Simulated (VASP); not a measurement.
# Electron bands of ZnS by LDA, PBE and r²SCAN

Sphalerite (ZnS) (space group F4̄3m, No. 216), a = 5.409 Å. The same cell and path were run with LDA, PBE and r²SCAN in VASP. Each set has its zero at its own valence-band top.

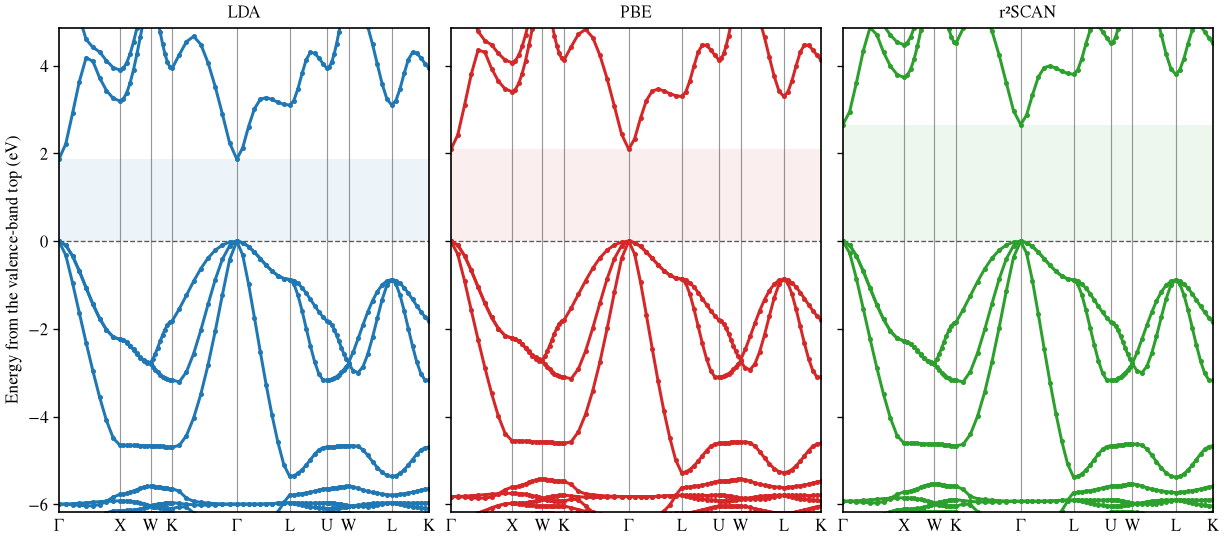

| functional | gap on the path (eV) | smallest vertical gap (eV) | valence top | conduction bottom |
| --- | --- | --- | --- | --- |
| LDA | 1.87 | 1.87 | Γ | Γ |
| PBE | 2.10 | 2.10 | Γ | Γ |
| r²SCAN | 2.66 | 2.66 | Γ | Γ |

r²SCAN gives the widest gap on this path, 2.66 eV, and LDA the narrowest, 1.87 eV: 0.79 eV apart. Both band edges stay at the same points.

Unless a measurement is named, the values are calculated.

Run times and hardware (VASP, SCF and bands, ZnS, 2 atoms, k-mesh 8×8×8, cutoff 350 eV), all on 4 MPI ranks of Intel Xeon 6975P-C (Granite Rapids), shared host:

| level | wall time |
| --- | --- |
| LDA | 3.6 s |
| PBE | 3.6 s |
| r2SCAN | 13 s |
